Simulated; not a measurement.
Related calculations, starting from SnH5CN2Cl3 (Amm2).

```
Sn H C N Cl
1.0
     6.04049    0.00000    0.00000
     0.00000    3.85919    4.15388
     0.00000   -3.85919    4.15388
Sn H C N Cl
1 5 1 2 3
Direct
  0.50000 0.37225 0.37225
  0.20550 0.72551 0.72551
  0.79450 0.72551 0.72551
  0.32968 0.91618 0.91618
  0.67032 0.91618 0.91618
  0.00000 0.05332 0.05332
  0.00000 0.92172 0.92172
  0.19109 0.84758 0.84758
  0.80891 0.84758 0.84758
  0.50000 0.85581 0.35121
  0.50000 0.35121 0.85581
  0.00000 0.39395 0.39395
```

The cell and positions are those that the Materials Project relaxed with its own functionals (PBE, PBE+U or r2SCAN), kept fixed.

Gaps on one mesh (2×2×2 mesh, 807 empty bands, screening to 150 eV, PAW set soft_1 files) as the start is changed. Program: an electronic-structure code.

```csv
run,exact-exchange fraction,start gap (eV),G0W0 gap (eV)
PBE,0,1.253,2.217
PBE with 5 % exact exchange,0.05,1.535,2.396
PBE with 15 % exact exchange,0.15,2.108,2.726
PBE with 35 % exact exchange,0.35,3.288,3.304
PBE with 50 % exact exchange,0.5,4.195,3.681
```

Question: Fit the last column against the exact-exchange fraction by a straight line and predict the withheld run, PBE with 40 % exact exchange (exact-exchange fraction = 0.4). How good is the prediction?

Least squares: the means are x = 0.21 and y = 2.865 eV; Σ(x − x̄)(y − ȳ) = 0.5176 and Σ(x − x̄)² = 0.177, so the slope is 2.924.

G0W0: 2.251 +2.9243 x eV, with an r.m.s. residual of 0.030 eV. It predicts 3.420 eV; the run gave 3.435 eV, a miss of +0.015 eV, 1 % of the range of the series. The prediction is good.

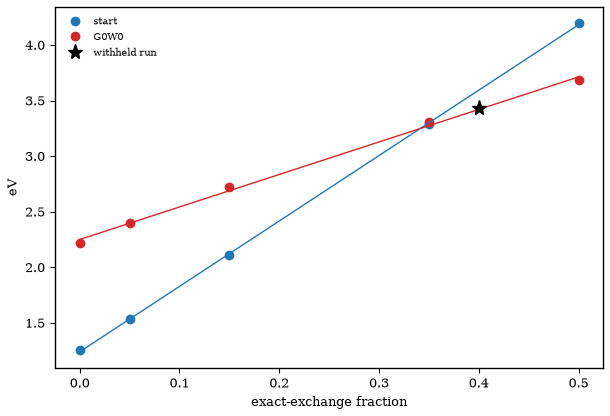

The fit and the withheld run.

The start's gap rises by 5.88 eV per unit and the G0W0 gap by 2.92 eV, 50 % of it: G0W0 removes part of the dependence on its start, not all.

Limits: not at the basis limit; no spin-orbit coupling; coarse k mesh.

Measured cost of this study's runs, whether or not they are used above (G0W0, SnH5CN2Cl3, 12 atoms, k-mesh 2×2×2, cutoff 420 eV, 807 empty bands, screening cutoff 150 eV, contour deformation), all on 1 × NVIDIA H100 80GB HBM3 (shared by up to 6 runs) with 2 threads of AMD EPYC 7R13 (Zen 3), shared host:

| level | runs | wall time |
| --- | --- | --- |
| PBE | 1 | 19 s |
| PBE-type hybrid | 5 | 65 s to 3.7 min each |

[Paths, hosts, dates, memory and timing lines, banners, echoed tables and standing remarks are left out of the program output.]

[Logs are printed without paths, hosts, clocks, repeated set-up lines and the standing remarks that a program may print on its own settings, such as how far it seeks lower states.]

[Runs of the session that timed out or met a known fault of the program may be left out.]

[Cells called generated may have been cut or substituted from an entry of the Crystallography Open Database or the Materials Project.]

[Hosts, paths, dates, database ids (printed as entryN), source tags and the programs' standing remarks are cut or masked in the printed files.]
